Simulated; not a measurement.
# ZnB4: what a guessed cell relaxes into, part 2 of 3

Where does this trial cell of ZnB4 go when cell and atoms are let free?

DFT PBE, scalar-relativistic, plane waves, PAW. Earlier steps stand in the parts before.

### Step 3. A loose first relaxation

Input file input.yaml:

```yaml
crystal:
  lattice:
    - [-2.35146013, 2.35146013, 2.35146013]
    - [2.35146013, -2.35146013, 2.35146013]
    - [2.35146013, 2.35146013, -2.35146013]
  atoms:
    - { symbol: Zn, position: [0.0, 0.0, 0.0] }
    - { symbol: B, position: [0.0, 0.63058078, 0.0] }
    - { symbol: B, position: [0.36941922, 0.36941922, 0.36941922] }
    - { symbol: B, position: [0.0, 0.0, 0.63058078] }
    - { symbol: B, position: [0.63058078, 0.0, 0.0] }
basis:
  ecutwfc: 420
kpoints:
  mp_grid: { grid: [6, 6, 6] }
hamiltonian:
  xc: pbe
scf:
  occupations: { method: gaussian, width: 0.1 }
  lower_state_search: "off"
output:
  forces: true
  stress: true
  eigenvalues: true
relax:
  adjacent_minimum: "off"
  f_tol: 0.04
  max_steps: 70
  cell: { stress_tol: 0.4 }
```

Run with:

```
$ dft run input.yaml --threads 1 --pin off --max-ram 2560MiB --backend cpu --events-out ev --progress --plain --runs-dir out
```

Log:

```text
Warning: RAYON_NUM_THREADS=1 ignored (pool sized by the plan → 1); use --threads N
Engine: dft, aarch64-unknown-linux-gnu
Pseudopotentials: kind: paw
Pseudopotential: Zn, paw, valence charge 12, recommended cutoff 420 eV (normal), Zn.paw
Pseudopotential: B, paw, valence charge 3, recommended cutoff 420 eV (normal), B.paw
Functional definition: PBE
  parameter kappa = 0.804
  parameter beta = 0.06672455060314922
  exchange = pbe_x(kappa = kappa, mu = beta*pi^2/3)
  correlation = pbe_c(beta = beta)
Crystal: 5 atoms, lattice volume = 52.008 Å³
Basis set: ecut = 420 eV, 959 PW (Γ), exchange–correlation on 60×60×60 points (8 copies of the dense FFT grid, shifted against one another)
Bands: 17, of which v1, the nominal top of the filled ones, is band 12 counted from 1 (11 counted from 0)
Symmetry: 24 space group operations
Space group: I-43m (ITA 217), of the structure as read, at distance tolerance 3.7e-5 Å
k-points: 16 of 216 (time reversal used)
Non-local potential: Zn, projectors of the file, l = 0: 2, l = 1: 2, l = 2: 3, l = 3: 1
Non-local potential: B, projectors of the file, l = 0: 2, l = 1: 2, l = 2: 1
PAW form: soft (Blöchl's): semilocal exchange-correlation on the pseudo side does not see the compensation charge
PAW one-centre angular grid: Zn, 590 points (default); XC on 64 Gauss nodes
PAW one-centre angular grid: B, 110 points (default); XC on 64 Gauss nodes
Initial density: superposition of atomic densities (neutral atoms: chi_scale 0, normalization atom), corrected by the library's trained network
Initial wavefunctions: pseudopotential atomic-orbital guess
Functional: x = pbe(κ = 0.804, μ = 0.2195149727645171), c = pbe(β = 0.06672455060314922)
SCF iter   1: F=—  HF=-3917.222288 eV  |F-HF|=—  |Δ(HF+E_count)|=         —  Δρ=1.42e-2  dr2=8.31e-2  ethr=1.77e-3  ⟨swp⟩=5.0  Hψ=1391  notcnv=0
preconditioner: auto → Kerker (q_TF=auto, 2.398 Å⁻¹)  [metal: Δε(μ)=0.084 eV  Ē_g=11.064 eV  σ=0.100 eV  W_gap=0.39  n_scr=12 (ndim 8)  ℏωp=25.2 eV  f_vac=0.000  D(μ)=4.19/eV (n_scr^D=54)]
SCF iter   2: F=—  HF=-3917.213045 eV  |F-HF|=—  |Δ(HF+E_count)|=   9.24e-3  Δρ=4.83e-3  dr2=4.47e-3  ethr=3.46e-4  ⟨swp⟩=2.0  Hψ=659  notcnv=0  defer=11
SCF iter   3: F=—  HF=-3917.208879 eV  |F-HF|=—  |Δ(HF+E_count)|=   4.17e-3  Δρ=4.05e-3  dr2=7.73e-3  ethr=1.86e-5  ⟨swp⟩=2.1  Hψ=508  notcnv=0  defer=11
SCF iter   4: F=—  HF=-3917.207559 eV  |F-HF|=—  |Δ(HF+E_count)|=   1.32e-3  Δρ=8.97e-4  dr2=2.82e-4  ethr=1.86e-5  ⟨swp⟩=2.6  Hψ=450  notcnv=0  defer=11
SCF iter   5: F=—  HF=-3917.207673 eV  |F-HF|=—  |Δ(HF+E_count)|=   1.15e-4  Δρ=2.79e-4  dr2=2.19e-5  ethr=1.18e-6  ⟨swp⟩=2.0  Hψ=344  notcnv=0  defer=11
SCF iter   6: F=—  HF=-3917.207682 eV  |F-HF|=—  |Δ(HF+E_count)|=   8.30e-6  Δρ=4.54e-5  dr2=7.25e-7  ethr=9.10e-8  ⟨swp⟩=2.8  Hψ=456  notcnv=0  defer=11
SCF iter   7: F=-3917.207682 eV  HF=-3917.207682 eV  |F-HF|=4.71e-9  |Δ(HF+E_count)|=   3.47e-7  Δρ=8.67e-6  dr2=4.90e-8  ethr=4.17e-10  ⟨swp⟩=7.4  Hψ=1273  notcnv=0
SCF 1 converged in 7 iterations: F = -3917.207682 eV  dr2 = 4.90e-8
relax step   1: F+E_penalty+E_count = -3917.20768186 eV  Δ(F+E_penalty+E_count) = +0.000e0 eV  max|allowed force component| = 1.060e1 eV/Å  Δτ_max = 0.0000 Å  P = +90.629 GPa  Ω = 52.008 Å³  (7 SCF iters, dr2 threshold 1.00e-7 eV, accepted)
Crystal: 5 atoms, lattice volume = 46.239 Å³
Basis set: ecut = 420 eV, 935 PW (Γ), exchange–correlation on 60×60×60 points (8 copies of the dense FFT grid, shifted against one another)
Initial density: handed on by an earlier stage of this run
Initial wavefunctions: those handed on with the density
iter 1 solved again at ethr=1.53e-3 eV; its pass at ethr=3.10e-3 eV (dr2=3.68e-1 eV) is discarded
SCF iter   1: F=—  HF=-3926.543030 eV  |F-HF|=—  |Δ(HF+E_count)|=         —  Δρ=3.20e-2  dr2=3.65e-1  ethr=1.53e-3  ⟨swp⟩=1.0  Hψ=1945  notcnv=0
preconditioner: auto → Kerker (q_TF=auto, 2.446 Å⁻¹)  [metal: Δε(μ)=0.078 eV  Ē_g=10.705 eV  σ=0.100 eV  W_gap=0.40  n_scr=12 (ndim 8)  ℏωp=26.8 eV  f_vac=0.000  D(μ)=1.65/eV (n_scr^D=12)]
SCF iter   2: F=—  HF=-3926.490238 eV  |F-HF|=—  |Δ(HF+E_count)|=   5.28e-2  Δρ=2.38e-2  dr2=9.46e-2  ethr=1.52e-3  ⟨swp⟩=2.2  Hψ=537  notcnv=0
SCF iter   3: F=—  HF=-3926.473460 eV  |F-HF|=—  |Δ(HF+E_count)|=   1.68e-2  Δρ=1.10e-2  dr2=5.08e-2  ethr=3.94e-4  ⟨swp⟩=2.0  Hψ=547  notcnv=0  defer=3
SCF iter   4: F=—  HF=-3926.460488 eV  |F-HF|=—  |Δ(HF+E_count)|=   1.30e-2  Δρ=1.06e-3  dr2=1.52e-4  ethr=2.12e-4  ⟨swp⟩=2.2  Hψ=494  notcnv=0  defer=3
SCF iter   5: F=—  HF=-3926.460878 eV  |F-HF|=—  |Δ(HF+E_count)|=   3.90e-4  Δρ=5.78e-4  dr2=9.61e-5  ethr=6.32e-7  ⟨swp⟩=2.0  Hψ=499  notcnv=0  defer=3
SCF iter   6: F=—  HF=-3926.460853 eV  |F-HF|=—  |Δ(HF+E_count)|=   2.53e-5  Δρ=4.91e-5  dr2=1.04e-6  ethr=4.00e-7  ⟨swp⟩=2.5  Hψ=449  notcnv=0  defer=3
SCF iter   7: F=-3926.460854 eV  HF=-3926.460854 eV  |F-HF|=8.63e-8  |Δ(HF+E_count)|=   1.10e-6  Δρ=3.27e-5  dr2=2.65e-7  ethr=2.08e-9  ⟨swp⟩=5.9  Hψ=1310  notcnv=0
SCF 2 converged in 7 iterations: F = -3926.460854 eV  dr2 = 2.65e-7
relax step   2: F+E_penalty+E_count = -3926.46085405 eV  Δ(F+E_penalty+E_count) = -9.253e0 eV  max|allowed force component| = 6.916e0 eV/Å  Δτ_max = 0.2000 Å  P = +50.927 GPa  Ω = 46.239 Å³  energy of the carried Pulay correction = +9.231e-3 eV  (7 SCF iters, dr2 threshold 5.00e-7 eV, accepted)
Crystal: 5 atoms, lattice volume = 43.612 Å³
Basis set: ecut = 420 eV, 887 PW (Γ), exchange–correlation on 60×60×60 points (8 copies of the dense FFT grid, shifted against one another)
iter 1 solved again at ethr=7.92e-4 eV; its pass at ethr=3.10e-3 eV (dr2=1.90e-1 eV) is discarded
SCF iter   1: F=—  HF=-3932.337402 eV  |F-HF|=—  |Δ(HF+E_count)|=         —  Δρ=2.40e-2  dr2=1.89e-1  ethr=7.92e-4  ⟨swp⟩=1.0  Hψ=1921  notcnv=0
preconditioner: auto → none  [insulator: Δε(μ)=0.221 eV  Ē_g=11.088 eV  σ=0.100 eV  W_gap=0.76  n_scr=12 (ndim 8)  ℏωp=27.5 eV  f_vac=0.000  D(μ)=0.82/eV (n_scr^D=0)  ε∞_Penn≈7.2]
SCF iter   2: F=—  HF=-3932.307278 eV  |F-HF|=—  |Δ(HF+E_count)|=   3.01e-2  Δρ=1.87e-2  dr2=7.25e-2  ethr=7.86e-4  ⟨swp⟩=2.1  Hψ=539  notcnv=0
SCF iter   3: F=—  HF=-3932.293748 eV  |F-HF|=—  |Δ(HF+E_count)|=   1.35e-2  Δρ=8.47e-3  dr2=2.21e-2  ethr=3.02e-4  ⟨swp⟩=2.1  Hψ=568  notcnv=0  defer=4
SCF iter   4: F=—  HF=-3932.287727 eV  |F-HF|=—  |Δ(HF+E_count)|=   6.02e-3  Δρ=2.60e-3  dr2=1.65e-3  ethr=9.21e-5  ⟨swp⟩=2.2  Hψ=492  notcnv=0  defer=4
SCF iter   5: F=—  HF=-3932.287500 eV  |F-HF|=—  |Δ(HF+E_count)|=   2.27e-4  Δρ=5.50e-4  dr2=6.82e-5  ethr=6.89e-6  ⟨swp⟩=2.9  Hψ=483  notcnv=0  defer=4
SCF iter   6: F=—  HF=-3932.287488 eV  |F-HF|=—  |Δ(HF+E_count)|=   1.16e-5  Δρ=5.77e-5  dr2=1.02e-6  ethr=2.84e-7  ⟨swp⟩=2.3  Hψ=419  notcnv=0  defer=4
SCF iter   7: F=-3932.287488 eV  HF=-3932.287488 eV  |F-HF|=1.81e-10  |Δ(HF+E_count)|=   1.17e-7  Δρ=2.51e-6  dr2=1.15e-9  ethr=2.08e-9  ⟨swp⟩=6.2  Hψ=1319  notcnv=0
SCF 3 converged in 7 iterations: F = -3932.287488 eV  dr2 = 1.15e-9
relax step   3: F+E_penalty+E_count = -3932.28748812 eV  Δ(F+E_penalty+E_count) = -5.827e0 eV  max|allowed force component| = 2.839e0 eV/Å  Δτ_max = 0.1990 Å  P = +23.927 GPa  Ω = 43.612 Å³  energy of the carried Pulay correction = +1.380e-2 eV  (7 SCF iters, dr2 threshold 5.00e-7 eV, accepted)
Crystal: 5 atoms, lattice volume = 46.147 Å³
iter 1 solved again at ethr=5.01e-4 eV; its pass at ethr=3.10e-3 eV (dr2=1.20e-1 eV) is discarded
SCF iter   1: F=—  HF=-3933.696919 eV  |F-HF|=—  |Δ(HF+E_count)|=         —  Δρ=2.09e-2  dr2=1.22e-1  ethr=5.01e-4  ⟨swp⟩=1.0  Hψ=1848  notcnv=0
preconditioner: auto → Kerker (q_TF=auto, 2.447 Å⁻¹)  [metal: Δε(μ)=0.096 eV  Ē_g=10.926 eV  σ=0.100 eV  W_gap=0.50  n_scr=12 (ndim 8)  ℏωp=26.8 eV  f_vac=0.000  D(μ)=1.28/eV (n_scr^D=12)]
SCF iter   2: F=—  HF=-3933.677194 eV  |F-HF|=—  |Δ(HF+E_count)|=   1.97e-2  Δρ=8.95e-3  dr2=2.10e-2  ethr=5.01e-4  ⟨swp⟩=2.1  Hψ=525  notcnv=0
SCF iter   3: F=—  HF=-3933.671119 eV  |F-HF|=—  |Δ(HF+E_count)|=   6.08e-3  Δρ=6.49e-3  dr2=1.21e-2  ethr=8.73e-5  ⟨swp⟩=2.0  Hψ=546  notcnv=0  defer=2
SCF iter   4: F=—  HF=-3933.668343 eV  |F-HF|=—  |Δ(HF+E_count)|=   2.78e-3  Δρ=1.70e-3  dr2=7.69e-4  ethr=5.04e-5  ⟨swp⟩=2.1  Hψ=504  notcnv=0  defer=2
SCF iter   5: F=—  HF=-3933.668389 eV  |F-HF|=—  |Δ(HF+E_count)|=   4.59e-5  Δρ=1.96e-4  dr2=1.47e-5  ethr=3.20e-6  ⟨swp⟩=2.7  Hψ=485  notcnv=0  defer=2
SCF iter   6: F=—  HF=-3933.668392 eV  |F-HF|=—  |Δ(HF+E_count)|=   2.83e-6  Δρ=6.75e-5  dr2=2.52e-6  ethr=6.14e-8  ⟨swp⟩=2.4  Hψ=416  notcnv=0  defer=2
SCF iter   7: F=-3933.668392 eV  HF=-3933.668392 eV  |F-HF|=3.34e-8  |Δ(HF+E_count)|=   8.47e-7  Δρ=1.57e-5  dr2=1.14e-7  ethr=2.08e-9  ⟨swp⟩=5.7  Hψ=1302  notcnv=0
SCF 4 converged in 7 iterations: F = -3933.668392 eV  dr2 = 1.14e-7
relax step   4: F+E_penalty+E_count = -3933.66839241 eV  Δ(F+E_penalty+E_count) = -1.381e0 eV  max|allowed force component| = 2.136e-2 eV/Å  Δτ_max = 0.1340 Å  P = +5.328 GPa  Ω = 46.147 Å³  energy of the carried Pulay correction = +9.388e-3 eV  (7 SCF iters, dr2 threshold 5.00e-7 eV, accepted)
Crystal: 5 atoms, lattice volume = 47.607 Å³
iter 1 solved again at ethr=8.16e-5 eV; its pass at ethr=3.10e-3 eV (dr2=1.96e-2 eV) is discarded
SCF iter   1: F=—  HF=-3933.697658 eV  |F-HF|=—  |Δ(HF+E_count)|=         —  Δρ=7.43e-3  dr2=1.97e-2  ethr=8.16e-5  ⟨swp⟩=1.1  Hψ=1779  notcnv=0
preconditioner: auto → Kerker (q_TF=auto, 2.434 Å⁻¹)  [metal: Δε(μ)=0.076 eV  Ē_g=10.611 eV  σ=0.100 eV  W_gap=0.41  n_scr=12 (ndim 8)  ℏωp=26.4 eV  f_vac=0.000  D(μ)=1.43/eV (n_scr^D=12)]
SCF iter   2: F=—  HF=-3933.693811 eV  |F-HF|=—  |Δ(HF+E_count)|=   3.85e-3  Δρ=2.18e-3  dr2=9.93e-4  ethr=8.16e-5  ⟨swp⟩=2.0  Hψ=519  notcnv=0
SCF iter   3: F=—  HF=-3933.692448 eV  |F-HF|=—  |Δ(HF+E_count)|=   1.36e-3  Δρ=1.63e-3  dr2=1.25e-3  ethr=4.14e-6  ⟨swp⟩=2.0  Hψ=464  notcnv=0
SCF iter   4: F=—  HF=-3933.692125 eV  |F-HF|=—  |Δ(HF+E_count)|=   3.23e-4  Δρ=4.95e-4  dr2=1.08e-4  ethr=4.14e-6  ⟨swp⟩=3.0  Hψ=473  notcnv=0
SCF iter   5: F=—  HF=-3933.692156 eV  |F-HF|=—  |Δ(HF+E_count)|=   3.12e-5  Δρ=1.71e-4  dr2=1.51e-5  ethr=4.50e-7  ⟨swp⟩=2.2  Hψ=404  notcnv=0
SCF iter   6: F=—  HF=-3933.692155 eV  |F-HF|=—  |Δ(HF+E_count)|=   1.15e-6  Δρ=3.38e-5  dr2=6.50e-7  ethr=6.27e-8  ⟨swp⟩=3.0  Hψ=512  notcnv=0
SCF iter   7: F=-3933.692155 eV  HF=-3933.692155 eV  |F-HF|=2.17e-9  |Δ(HF+E_count)|=   1.36e-7  Δρ=4.24e-6  dr2=7.75e-9  ethr=2.08e-9  ⟨swp⟩=5.4  Hψ=1310  notcnv=0
SCF 5 converged in 7 iterations: F = -3933.692155 eV  dr2 = 7.75e-9
relax step   5: F+E_penalty+E_count = -3933.69215500 eV  Δ(F+E_penalty+E_count) = -2.376e-2 eV  max|allowed force component| = 3.393e-4 eV/Å  Δτ_max = 0.0011 Å  P = +0.480 GPa  Ω = 47.607 Å³  energy of the carried Pulay correction = +6.945e-3 eV  (7 SCF iters, dr2 threshold 5.00e-7 eV, accepted)
Crystal: 5 atoms, lattice volume = 47.772 Å³
iter 1 solved again at ethr=1.03e-6 eV; its pass at ethr=3.10e-3 eV (dr2=2.46e-4 eV) is discarded
SCF iter   1: F=—  HF=-3933.692176 eV  |F-HF|=—  |Δ(HF+E_count)|=         —  Δρ=8.02e-4  dr2=2.29e-4  ethr=1.03e-6  ⟨swp⟩=1.1  Hψ=1449  notcnv=0
preconditioner: auto → Kerker (q_TF=auto, 2.433 Å⁻¹)  [metal: Δε(μ)=0.086 eV  Ē_g=10.507 eV  σ=0.100 eV  W_gap=0.46  n_scr=12 (ndim 8)  ℏωp=26.3 eV  f_vac=0.000  D(μ)=1.40/eV (n_scr^D=12)]
SCF iter   2: F=—  HF=-3933.692129 eV  |F-HF|=—  |Δ(HF+E_count)|=   4.64e-5  Δρ=2.32e-4  dr2=1.17e-5  ethr=9.55e-7  ⟨swp⟩=2.5  Hψ=474  notcnv=0
SCF iter   3: F=—  HF=-3933.692114 eV  |F-HF|=—  |Δ(HF+E_count)|=   1.54e-5  Δρ=1.75e-4  dr2=1.46e-5  ethr=4.87e-8  ⟨swp⟩=2.0  Hψ=456  notcnv=0
SCF iter   4: F=—  HF=-3933.692110 eV  |F-HF|=—  |Δ(HF+E_count)|=   3.62e-6  Δρ=5.46e-5  dr2=1.35e-6  ethr=4.87e-8  ⟨swp⟩=3.0  Hψ=473  notcnv=0
SCF iter   5: F=-3933.692111 eV  HF=-3933.692111 eV  |F-HF|=4.94e-8  |Δ(HF+E_count)|=   2.50e-7  Δρ=1.92e-5  dr2=1.93e-7  ethr=2.08e-9  ⟨swp⟩=5.0  Hψ=1236  notcnv=0
SCF 6 converged in 5 iterations: F = -3933.692111 eV  dr2 = 1.93e-7
relax step   6: F+E_penalty+E_count = -3933.69211060 eV  Δ(F+E_penalty+E_count) = +4.441e-5 eV  max|allowed force component| = 2.299e-6 eV/Å  Δτ_max = 0.0000 Å  P = -0.037 GPa  Ω = 47.772 Å³  energy of the carried Pulay correction = +6.675e-3 eV  (5 SCF iters, dr2 threshold 5.00e-7 eV, accepted)
Basis set: ecut = 420 eV, 959 PW (Γ), exchange–correlation on 54×54×54 points (8 copies of the dense FFT grid, shifted against one another)
Initial wavefunctions: pseudopotential atomic-orbital guess (no wavefunctions were taken with the density)
iter 1 solved again at ethr=7.65e-8 eV; its pass at ethr=3.10e-3 eV (dr2=1.84e-5 eV) is discarded
SCF iter   1: F=—  HF=-3933.686659 eV  |F-HF|=—  |Δ(HF+E_count)|=         —  Δρ=2.03e-4  dr2=2.77e-6  ethr=7.65e-8  ⟨swp⟩=3.1  Hψ=2081  notcnv=0
preconditioner: auto → Kerker (q_TF=auto, 2.433 Å⁻¹)  [metal: Δε(μ)=0.086 eV  Ē_g=10.498 eV  σ=0.100 eV  W_gap=0.46  n_scr=12 (ndim 8)  ℏωp=26.3 eV  f_vac=0.000  D(μ)=1.39/eV (n_scr^D=12)]
SCF iter   2: F=—  HF=-3933.686645 eV  |F-HF|=—  |Δ(HF+E_count)|=   1.42e-5  Δρ=1.78e-4  dr2=6.10e-6  ethr=1.15e-8  ⟨swp⟩=2.0  Hψ=458  notcnv=0
SCF iter   3: F=—  HF=-3933.686649 eV  |F-HF|=—  |Δ(HF+E_count)|=   3.67e-6  Δρ=4.96e-5  dr2=2.19e-7  ethr=1.15e-8  ⟨swp⟩=2.1  Hψ=456  notcnv=0
SCF iter   4: F=—  HF=-3933.686649 eV  |F-HF|=—  |Δ(HF+E_count)|=   1.79e-8  Δρ=8.38e-6  dr2=1.82e-8  ethr=9.14e-10  ⟨swp⟩=2.0  Hψ=468  notcnv=0
SCF iter   5: F=-3933.686649 eV  HF=-3933.686649 eV  |F-HF|=2.94e-9  |Δ(HF+E_count)|=   5.51e-8  Δρ=3.83e-6  dr2=2.79e-9  ethr=1.33e-11  ⟨swp⟩=3.1  Hψ=1126  notcnv=0
SCF 7 converged in 5 iterations: F = -3933.686649 eV  dr2 = 2.79e-9
relax step   7: F+E_penalty+E_count = -3933.68664859 eV  Δ(F+E_penalty+E_count) = +5.462e-3 eV  max|allowed force component| = 2.140e-6 eV/Å  Δτ_max = 0.0000 Å  P = -0.145 GPa  Ω = 47.772 Å³  stress off target by 1.45e-1 GPa  SCF on the basis re-selected at this cell (its energy is not comparable with the rows above)  (5 SCF iters)
basis re-selected at this cell: Δ(F+E_penalty+E_count) = +5.462e-3 eV, ΔP = -0.108 GPa vs the last step (what re-selecting the basis moved, of the pressure what is left beyond the Pulay correction that the steps carried, after the strain that the cell walked since its last selection, with what the two solves' SCF thresholds leave and, on support functions, any second-order correction that the steps lacked; it is no measure of the basis error at this ecutwfc). The dense FFT grid was sized anew with the basis: this SCF ran on 27×27×27 points, the steps before it on 30×30×30, so part of this shift can come from that change (see relax.cell in the input reference). This SCF's stress stands 1.45e-1 GPa from its target on what of the cell is left free (relax.cell.stress_tol is 4.00e-1 GPa) and its largest allowed force component is 2.14e-6 eV/Å (relax.f_tol is 4.00e-2 eV/Å): within both
SCF converged after 5 iterations
Free energy (F): -3933.686649 eV
Harris-Foulkes:  -3933.686649 eV  (|F-HF|=2.94e-9)
Internal energy: -3933.679676 eV  (E = F + TS)
E sigma→0 (E₀):  -3933.683162 eV
Entropy (-TS):   -0.006972 eV (-1.394 meV/atom)
Fermi energy:    9.271356 eV
--- Per-component energies (eV) ---
  E_band       = 49.422481
  E_kinetic    = 304.583423
  E_local      = -2015.901171  (includes V_loc(G=0)·N_el)
  E_nonlocal   = 649.252568
  E_hartree    = 846.936983
  E_xc         = -262.836668
  E_vxc        = -200.994697  (∫ρ·V_xc dr)
  E_paw        = -2126.785187  (= ΣΔE_a)
  E_vpaw       = -381.390445  (= ΣTr[D̂ρ^β])
  E_aug_tail   = -0.000295  (compensation charges beyond the density's cutoff)
  E_ewald      = -1328.929330
  E_smearing   = -0.006972  (= −TS)
  E_closure    = -0.000000  (closes the sum)
  Σ components = -3933.686649   (vs F -3933.686649, Δ=0.00e0)
--- Forces (eV/Å), atoms counted from 1 ---
  atom   1  Zn    -0.00000000     0.00000000     0.00000000
  atom   2  B      0.00000214    -0.00000214     0.00000214
  atom   3  B     -0.00000214    -0.00000214    -0.00000214
  atom   4  B      0.00000214     0.00000214    -0.00000214
  atom   5  B     -0.00000214     0.00000214     0.00000214
  max |Σ_I F_I| component: 1.27e-21 eV/Å
--- Stress (GPa, compression-positive) ---
       -0.144958      -0.000000       0.000000
       -0.000000      -0.144958       0.000000
        0.000000       0.000000      -0.144958
  P = ⅓ Tr σ = -0.1450 GPa (-1.450 kbar)
--- Band table (eV; the first three rows and the last of 16) ---
  k-point 0: bands = ["-4.4998", "-0.6242", "-0.6242", "-0.6242", "0.1047", "0.1047", "4.8553", "4.8553", "4.8553", "7.2406", "7.2406", "7.2406", "8.8344", "8.8344", "8.8344", "13.3198", "15.8245"]
  k-point 1: bands = ["-4.1709", "-0.6788", "-0.6623", "-0.5945", "0.0637", "0.0826", "3.4729", "4.3511", "4.8885", "6.6162", "6.7178", "7.3614", "9.7823", "9.8983", "9.9874", "14.4663", "14.6217"]
  k-point 2: bands = ["-3.2254", "-0.7856", "-0.7553", "-0.5276", "-0.0004", "0.0427", "1.0618", "3.6211", "4.8338", "6.2100", "6.2594", "8.0763", "11.1452", "11.7825", "11.8306", "12.2589", "13.7800"]
  k-point 15: bands = ["-0.5611", "-0.5611", "-0.5611", "-0.4469", "-0.4469", "-0.0416", "1.2984", "1.2984", "1.2984", "4.4360", "4.4360", "10.6899", "10.6899", "10.6899", "13.9312", "18.2828", "18.2828"]
--- Relaxed structure (6 steps of the walk, 6 accepted, 1 SCFs on fresh bases) ---
  F+E_penalty+E_count = -3933.68664859 eV   max|allowed force component| = 2.140e-6 eV/Å   (the final SCF, on the basis selected at the relaxed cell)
  cell:  # Å, volume = 47.7716 Å³
    - [-2.2857911836156797, 2.2857911836156797, 2.2857911836156797]
    - [2.2857911836156797, -2.2857911836156797, 2.2857911836156797]
    - [2.2857911836156797, 2.2857911836156797, -2.2857911836156797]
  atoms:
    - { symbol: Zn, position: [-3.536598120480453e-18, -1.1757441704265826e-18, 2.3605657774630794e-18] }
    - { symbol: B, position: [0.0, 0.499999969459198, 0.0] }
    - { symbol: B, position: [0.500000030540802, 0.500000030540802, 0.500000030540802] }
    - { symbol: B, position: [0.0, 0.0, 0.499999969459198] }
    - { symbol: B, position: [0.499999969459198, 0.0, 0.0] }
```

Run time: 11 s. Hardware: 1 thread of Arm Neoverse V2, shared host; peak memory 0.32 GiB.

Relaxation path:

```csv
step,energy from step 1 (eV/cell),largest force component (eV/Å),pressure (GPa),volume (Å³)
1,0.0000,10.6023,90.63,52.01
2,-9.2532,6.9161,50.93,46.24
3,-15.0798,2.8392,23.93,43.61
4,-16.4607,0.0214,5.33,46.15
5,-16.4845,0.0003,0.48,47.61
6,-16.4844,0.0000,-0.04,47.77
7,-16.4790,0.0000,-0.14,47.77
```

Step 1 is the start. Step 7 repeats the geometry before it on a plane-wave basis chosen anew for that cell, so its energy need not be comparable with the rows above.

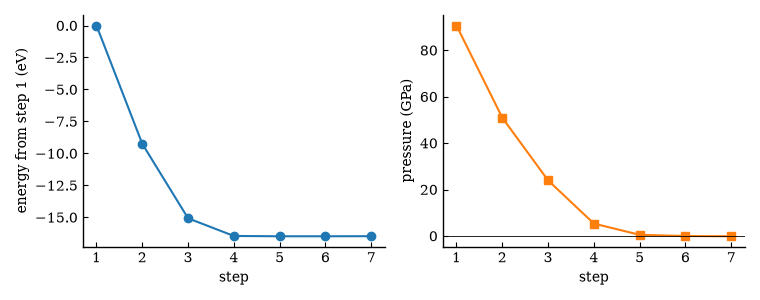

Energy and pressure along the relaxation.

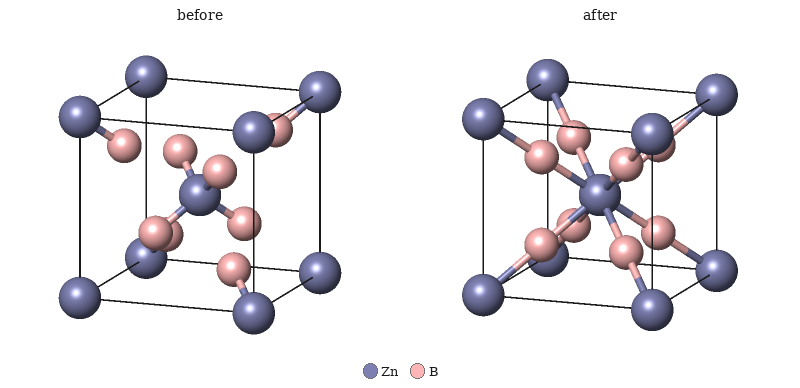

Before and after, at one scale.

Lengths and angles in the start's conventional setting:

|  | before | after | change |
| --- | --- | --- | --- |
| a (Å) | 4.703 | 4.572 | -2.8 % |
| b (Å) | 4.703 | 4.572 | -2.8 % |
| c (Å) | 4.703 | 4.572 | -2.8 % |
| volume (Å³/atom) | 10.40 | 9.55 | -8.1 % |
| shortest distance (Å) | 1.505 | 1.980 | +31.6 % |
| space group (0.01 Å) | I-43m | Im-3m | changed |

[end of part 2 of 3]
